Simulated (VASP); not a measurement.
# Infrared spectrum of InP from first principles

InP, cubic, space group F4̄3m (No. 216), with a = 5.959 Å. The modes were computed with PBE in VASP (6 × 6 × 6 k-points), at the computed lattice constants. Each line is drawn with a width of 12 cm⁻¹, chosen for the plot; the lines are those of transverse modes, and the longitudinal ones of polar modes lie higher.

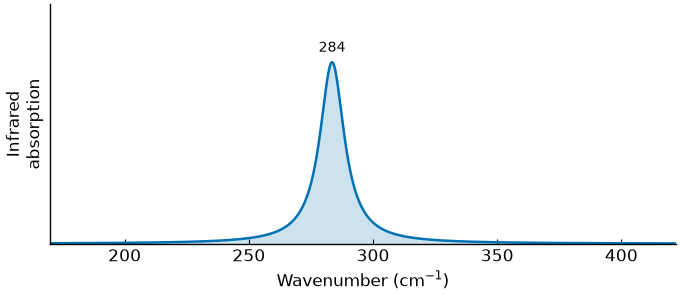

With two atoms in the primitive cell there are 3 optical modes. The two transverse ones lie at 283.5 cm⁻¹; the longitudinal one is lifted by its electric field.

Measured cost: 5.6 min on 2 MPI ranks of AMD EPYC 7R43 (Zen 3), shared host (VASP, DFPT phonons and dielectric response, PBE, InP, 2 atoms, k-mesh 6×6×6, cutoff 450 eV).
